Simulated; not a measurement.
# Single-point calculation of KHCO$_{2}$

The run: single-point calculation of KHCO$_{2}$ (10 atoms in the cell). Method and program: DFT r2SCAN, scalar-relativistic, plane waves, PAW, no spin polarisation.

The structure derives from a Materials Project entry. Figures and captions count atoms from 1; the log counts them from 0 in places.

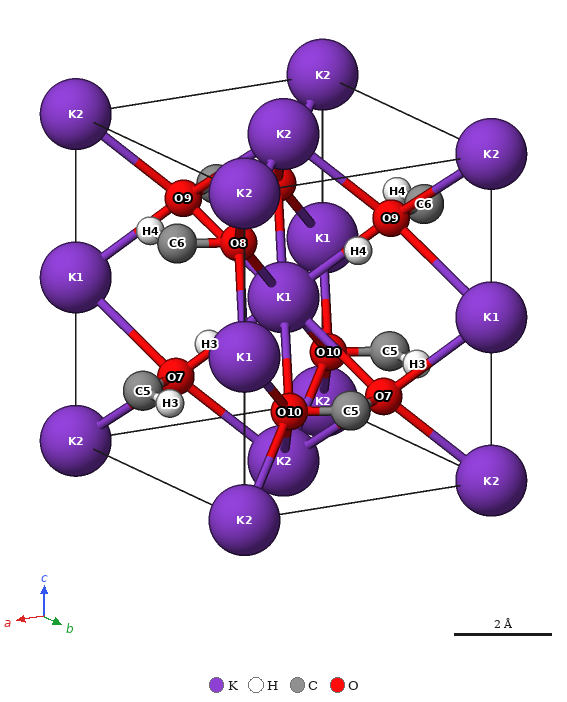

*The structure as given in the input (ball-and-stick view of the cell 2 times as large as that of the calculation, set on its symmetry axes, seen at an oblique angle; atoms are numbered from 1 in the order of the input). An atom can appear more than once, as a periodic image.*

**The input**
```yaml
crystal:
  lattice:
    - [2.965597, -3.475583, 0.0]
    - [2.965597, 3.475583, 0.0]
    - [0.0, 0.0, 7.05183]
  atoms:
    - { symbol: K, position: [0.0, 0.0, 0.5] }
    - { symbol: K, position: [0.0, 0.0, 0.0] }
    - { symbol: H, position: [0.441602, 0.558398, 0.25] }
    - { symbol: H, position: [0.558398, 0.441602, 0.75] }
    - { symbol: C, position: [0.601836, 0.398164, 0.25] }
    - { symbol: C, position: [0.398164, 0.601836, 0.75] }
    - { symbol: O, position: [0.49474, 0.123376, 0.25] }
    - { symbol: O, position: [0.123376, 0.49474, 0.75] }
    - { symbol: O, position: [0.50526, 0.876624, 0.75] }
    - { symbol: O, position: [0.876624, 0.50526, 0.25] }
basis:
  ecutwfc: 500
  fft_grid_basis: typed
kpoints:
  mp_grid: { grid: [6, 6, 4] }
hamiltonian:
  xc: r2scan
  pseudopotentials: { kind: paw }
scf:
  occupations: { method: gaussian, width: 0.05 }
output:
  forces: true
  stress: true
  eigenvalues: true
  bader: true
  write_density: true
  volumetric_format: npy
  elf: true
```

Command:
```bash
dft run input.yaml --threads 2 --pin off --max-ram 4096MiB --backend cpu --events-out ev --progress --plain --runs-dir out
```

**The program's output**
```
Engine: dft, aarch64-unknown-linux-gnu
Pseudopotentials: kind: paw
Pseudopotential: K, paw, valence charge 9, recommended cutoff 500 eV (meta_gga), K.paw
Pseudopotential: H, paw, valence charge 1, recommended cutoff 500 eV (meta_gga), H.paw
Pseudopotential: C, paw, valence charge 4, recommended cutoff 500 eV (meta_gga), C.paw
Pseudopotential: O, paw, valence charge 6, recommended cutoff 500 eV (meta_gga), O.paw
Functional definition: r2SCAN
  parameter k0 = 0.174
  parameter k1 = 0.065
  parameter a1 = 4.9479
  exchange = r2scan_x(k0 = k0, k1 = k1, a1 = a1)
  correlation = r2scan_c
Crystal: 10 atoms, lattice volume = 145.369 Å³
Basis set: ecut = 500 eV, 3683 PW (Γ), exchange–correlation on 144×144×216 points (64 copies of the dense FFT grid, shifted against one another)
Bands: 36, of which v1, the nominal top of the filled ones, is band 26 counted from 1 (25 counted from 0)
Symmetry: 8 space group operations
Space group: Cmcm (ITA 63), of the structure as read, at distance tolerance 5.3e-5 Å
k-points: 39 of 144
Non-local potential: K, projectors of the file, l = 0: 3, l = 1: 2, l = 2: 2
Non-local potential: H, projectors of the file, l = 0: 2, l = 1: 1
Non-local potential: C, projectors of the file, l = 0: 2, l = 1: 2, l = 2: 1
Non-local potential: O, projectors of the file, l = 0: 2, l = 1: 2, l = 2: 1
PAW form: soft (Blöchl's): semilocal exchange-correlation on the pseudo side does not see the compensation charge
PAW frozen core: K, regenerated for the run's functional (the file was generated under x = pbe(κ = 0.804, μ = 0.2195149727645171), c = pbe(β = 0.06672455060314922))
PAW frozen core: C, regenerated for the run's functional (the file was generated under x = pbe(κ = 0.804, μ = 0.2195149727645171), c = pbe(β = 0.06672455060314922))
PAW frozen core: O, regenerated for the run's functional (the file was generated under x = pbe(κ = 0.804, μ = 0.2195149727645171), c = pbe(β = 0.06672455060314922))
PAW one-centre angular grid: K, 302 points (default); XC on 160 Gauss nodes
PAW one-centre angular grid: H, 302 points (default); XC on 160 Gauss nodes
PAW one-centre angular grid: C, 302 points (default); XC on 239 of its mesh's 2573 points in the sphere
PAW one-centre angular grid: O, 302 points (default); XC on 160 Gauss nodes
Initial density: superposition of atomic densities (neutral atoms: chi_scale 0, normalization atom), corrected by the library's trained network
Initial wavefunctions: pseudopotential atomic-orbital guess
Functional: x = r2scan, c = r2scan; τ floored in thin density (d = 2e-4 eV/Å³)
SCF iter   1: F=—  HF=-5897.795083 eV  |F-HF|=—  |Δ(HF+E_count)|=         —  Δρ=7.21e-3  dr2=5.81e-2  dr2_τ=7.60e-1  ethr=1.77e-3  ⟨swp⟩=6.6  Hψ=6619  notcnv=0  defer=43
preconditioner: auto → Resta (q_TF=auto, 2.299 Å⁻¹)  ε∞=2.6  [insulator: Δε(μ)=4.791 eV  Ē_g=16.828 eV  σ=0.050 eV  W_gap=1.00  n_scr=36 (ndim 8)  ℏωp=21.3 eV  f_vac=0.133  D(μ)=0.00/eV (n_scr^D=0)  ε∞_Penn≈2.6]
SCF iter   2: F=—  HF=-5897.837407 eV  |F-HF|=—  |Δ(HF+E_count)|=   4.23e-2  Δρ=3.39e-3  dr2=6.19e-3  dr2_τ=2.17e-3  ethr=1.12e-4  ⟨swp⟩=2.1  Hψ=2863  notcnv=0  defer=183
SCF iter   3: F=—  HF=-5897.835789 eV  |F-HF|=—  |Δ(HF+E_count)|=   1.62e-3  Δρ=1.03e-3  dr2=9.88e-4  dr2_τ=1.26e-4  ethr=1.19e-5  ⟨swp⟩=2.2  Hψ=1911  notcnv=0  defer=183
SCF iter   4: F=—  HF=-5897.835574 eV  |F-HF|=—  |Δ(HF+E_count)|=   2.16e-4  Δρ=2.65e-4  dr2=7.96e-5  dr2_τ=1.03e-5  ethr=1.90e-6  ⟨swp⟩=2.3  Hψ=2050  notcnv=0  defer=183
SCF iter   5: F=—  HF=-5897.835713 eV  |F-HF|=—  |Δ(HF+E_count)|=   1.39e-4  Δρ=5.61e-5  dr2=7.17e-6  dr2_τ=8.27e-7  ethr=1.53e-7  ⟨swp⟩=2.1  Hψ=1989  notcnv=0  defer=183
SCF iter   6: F=—  HF=-5897.835716 eV  |F-HF|=—  |Δ(HF+E_count)|=   2.79e-6  Δρ=1.72e-5  dr2=3.78e-7  dr2_τ=3.59e-8  ethr=1.38e-8  ⟨swp⟩=2.1  Hψ=2029  notcnv=0  defer=183
SCF iter   7: F=-5897.835716 eV  HF=-5897.835716 eV  |F-HF|=2.96e-9  |Δ(HF+E_count)|=   1.79e-7  Δρ=2.52e-6  dr2=9.77e-9  dr2_τ=1.53e-9  ethr=1.92e-10  ⟨swp⟩=11.8  Hψ=7721  notcnv=0
SCF 1 converged in 7 iterations: F = -5897.835716 eV  dr2 = 9.77e-9
  greatest PAW one-centre occupation: 0.989 electrons in one spin orbital (limit 2), on the K atom at site 0 (counted from 0), in its partial waves of l = 0
```

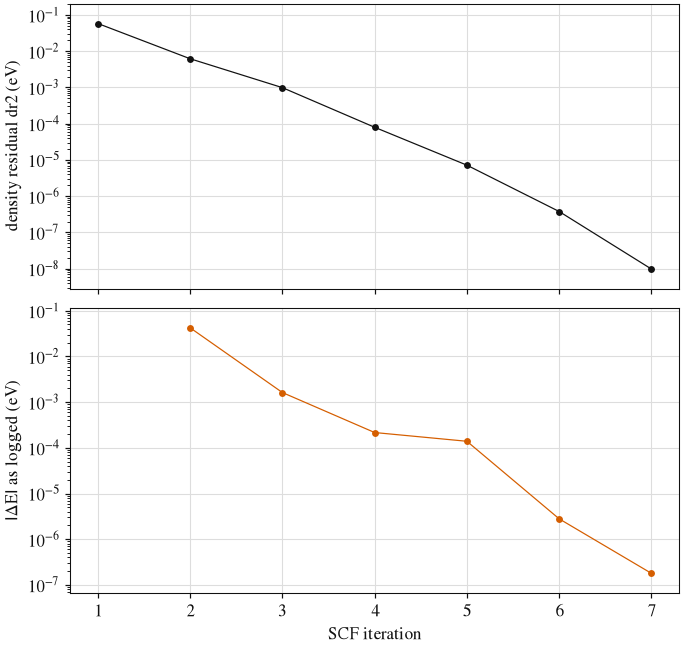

*Convergence of the self-consistent field: density residual dr2 and size of the energy change against the SCF iteration.*

The residual falls at every step.

```
SCF converged after 7 iterations
Free energy (F): -5897.835716 eV
Harris-Foulkes:  -5897.835716 eV  (|F-HF|=2.96e-9)
Internal energy: -5897.835716 eV  (E = F + TS)
E sigma→0 (E₀):  -5897.835716 eV
Fermi energy:    3.552613 eV
--- Per-component energies (eV) ---
  E_band       = -453.241075
  E_kinetic    = 1417.166533
  E_local      = -3448.755744  (includes V_loc(G=0)·N_el)
  E_nonlocal   = 272.243812
  E_hartree    = 1204.420294
  E_xc         = -670.849626
  E_vxc        = -950.709357  (∫ρ·V_xc dr)
  E_paw        = -2418.456865  (= ΣΔE_a)
  E_vpaw       = -212.965015  (= ΣTr[D̂ρ^β])
  E_aug_tail   = 0.003160  (compensation charges beyond the density's cutoff)
  E_vtau       = 60.934862  (kinetic-family band-sum trace: ∫τ·v_τ [+ j·A + Jᵃ·Aᵃ] dr)
  E_ewald      = -2253.037598
  E_core_change = -0.569681  (= ΣΔE_core)
  E_smearing   = -0.000000  (= −TS)
  E_closure    = -0.000000  (closes the sum)
  Σ components = -5897.835716   (vs F -5897.835716, Δ=0.00e0)
--- Forces (eV/Å), atoms counted from 1 ---
  atom   1  K      0.00000000     0.00000000     0.00000000
  atom   2  K      0.00000000     0.00000000    -0.00000000
  atom   3  H      0.00000000    -0.19225097     0.00000000
  atom   4  H      0.00000000     0.19225097     0.00000000
  atom   5  C      0.00000000    -0.64067857     0.00000000
  atom   6  C      0.00000000     0.64067857     0.00000000
  atom   7  O      0.85266839     0.39732072     0.00000000
  atom   8  O      0.85266839    -0.39732072     0.00000000
  atom   9  O     -0.85266839    -0.39732072     0.00000000
  atom  10  O     -0.85266839     0.39732072     0.00000000
  max |Σ_I F_I| component: 2.22e-16 eV/Å
--- Stress (GPa, compression-positive) ---
       -5.195934       0.000000       0.000000
        0.000000      -2.813769       0.000000
        0.000000       0.000000      -1.013628
  P = ⅓ Tr σ = -3.0078 GPa (-30.078 kbar)
--- Band table (eV; the first three rows and the last of 39) ---
  k-point 0: bands = ["-27.6168", "-27.5663", "-20.1890", "-20.1799", "-17.8435", "-17.8301", "-10.5671", "-10.3613", "-10.3356", "-10.2745", "-10.2743", "-10.1173", "-7.0087", "-6.8497", "-4.8682", "-4.6555", "-3.6431", "-3.5666", "-3.5293", "-2.8632", "-0.0298", "0.4191", "0.4257", "0.5145", "0.6578", "0.7144", "6.6883", "7.5840", "7.7355", "9.3131", "9.4495", "10.7777", "10.8142", "10.9697", "11.7059", "12.0687"]
  k-point 1: bands = ["-27.6094", "-27.5738", "-20.1876", "-20.1812", "-17.8416", "-17.8321", "-10.5047", "-10.3489", "-10.3268", "-10.2876", "-10.2835", "-10.1869", "-6.9851", "-6.8728", "-4.8425", "-4.6953", "-3.6332", "-3.5792", "-3.4271", "-2.9603", "0.0359", "0.3527", "0.4692", "0.5447", "0.6317", "0.6856", "6.8090", "7.4384", "7.9340", "9.1135", "9.6282", "10.8781", "10.8848", "10.9291", "11.5570", "12.0075"]
  k-point 2: bands = ["-27.5917", "-27.5917", "-20.1843", "-20.1843", "-17.8368", "-17.8368", "-10.3497", "-10.3497", "-10.3182", "-10.3182", "-10.3053", "-10.3053", "-6.9287", "-6.9287", "-4.7753", "-4.7753", "-3.6075", "-3.6075", "-3.1916", "-3.1916", "0.1942", "0.1942", "0.5591", "0.5591", "0.6157", "0.6157", "7.1133", "7.1133", "8.4595", "8.4595", "10.4052", "10.4052", "11.2068", "11.2068", "11.2262", "11.2262"]
  k-point 38: bands = ["-27.5852", "-27.5852", "-20.1412", "-20.1412", "-17.8912", "-17.8912", "-10.3840", "-10.3840", "-10.3626", "-10.3626", "-10.3215", "-10.3215", "-7.5934", "-7.5934", "-4.2340", "-4.2340", "-3.3791", "-3.3791", "-3.0589", "-3.0589", "0.1736", "0.1736", "0.9800", "0.9800", "1.0429", "1.0429", "6.2528", "6.2528", "9.1259", "9.1259", "10.3591", "10.3591", "10.7275", "10.7275", "11.3910", "11.3910"]
--- Bader charges: 10 sites ---
  site symbol  charge [e]  shift [e]
     0      K      0.8864     0.0000
     1      K      0.8864     0.0000
     2      H      0.0600     0.0087
     3      H      0.0600     0.0087
     4      C      1.6395     0.0145
     5      C      1.6395     0.0145
     6      O     -1.2929     0.0029
     7      O     -1.2929     0.0029
     8      O     -1.2929     0.0029
     9      O     -1.2929     0.0029
  estimated error of the sums over rays = 1.9e-4 e
```

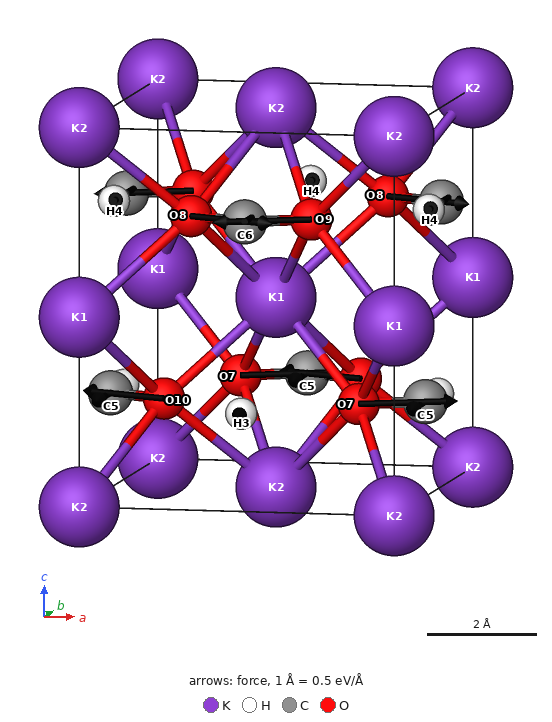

*Forces on the atoms as black arrows (ball-and-stick view of the cell 2 times as large as that of the calculation, set on its symmetry axes, seen slightly off an axis; atoms are numbered from 1 in the order of the input).*

The largest act on all 4 O atoms (0.94 eV/Å); C5, C6 (0.64 eV/Å). The geometry is not a stationary point of this energy.

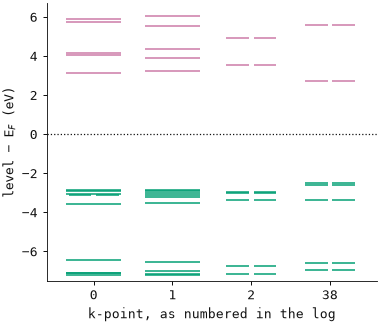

*Kohn–Sham levels near the Fermi level (dotted) at the few k-points that the log prints; levels within 0.02 eV of each other stand side by side.*

Among these points the highest filled and lowest empty levels are 5.21 eV apart; the gap on the full mesh, 4.77 eV, has an edge at a point that isn't printed.

**Summary**

- outcome: converged
- space group (tolerance 0.01 Å): Cmcm (63)
- electrons treated: 52
- free energy: −5897.8357 eV
- Fermi energy: 3.553 eV
- gap on the k-point mesh: 4.77 eV
- pressure: −3.01 GPa
- largest force (length of the vector): 0.941 eV/Å
- hardware: 2 threads of Arm Neoverse N1, 98 GiB of memory available, shared host
- wall time: 1.8 min (CPU time 3.6 min)
- peak memory: 0.77 GiB
